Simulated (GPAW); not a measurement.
# Momentum dependence of losses in PbTe

PbTe, cubic, space group Fm3̄m (No. 225), with a = 6.462 Å. GPAW computed the loss function with LDA in the random-phase approximation, with local fields, on 16 × 16 × 16 k-points and with Lorentzian lines of 0.20 eV full width. Each curve belongs to one momentum that the fast electron hands over, and is widened by a Gaussian of 0.8 eV, much as a spectrometer would do.

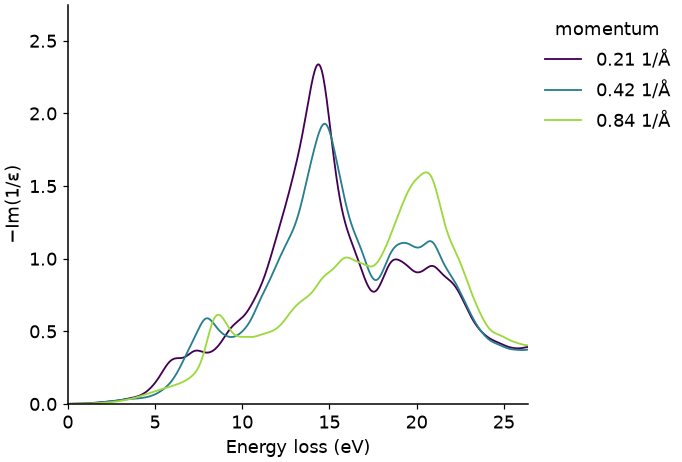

| momentum (1/Å) | highest point (eV) | its height |
| --- | --- | --- |
| 0.21 | 14.4 | 2.34 |
| 0.42 | 14.7 | 1.93 |
| 0.84 | 20.6 | 1.59 |

The highest point moves up with momentum, from 14.4 to 20.6 eV. Such a step can come from weight that passes from one maximum to another, rather than from one excitation that shifts. The momentum points along a body diagonal of the cube.

Wall times in the study that this comes from, which may hold more runs than are used here (GPAW, LDA, TePb, 2 atoms, cutoff 400 eV), all on 1 thread of Arm Neoverse V2, shared host:

| run | k-mesh | local-field cutoff | wall time |
| --- | --- | --- | --- |
| SCF | 6×6×6 | – | 5.6 s |
| states at fixed density | 16×16×16 | – | 3.9 min |
| loss spectrum | 16×16×16 | 50 eV | 2.5 min |

Each time is that of one step. Some steps read the files of earlier runs, which need not all be listed here.
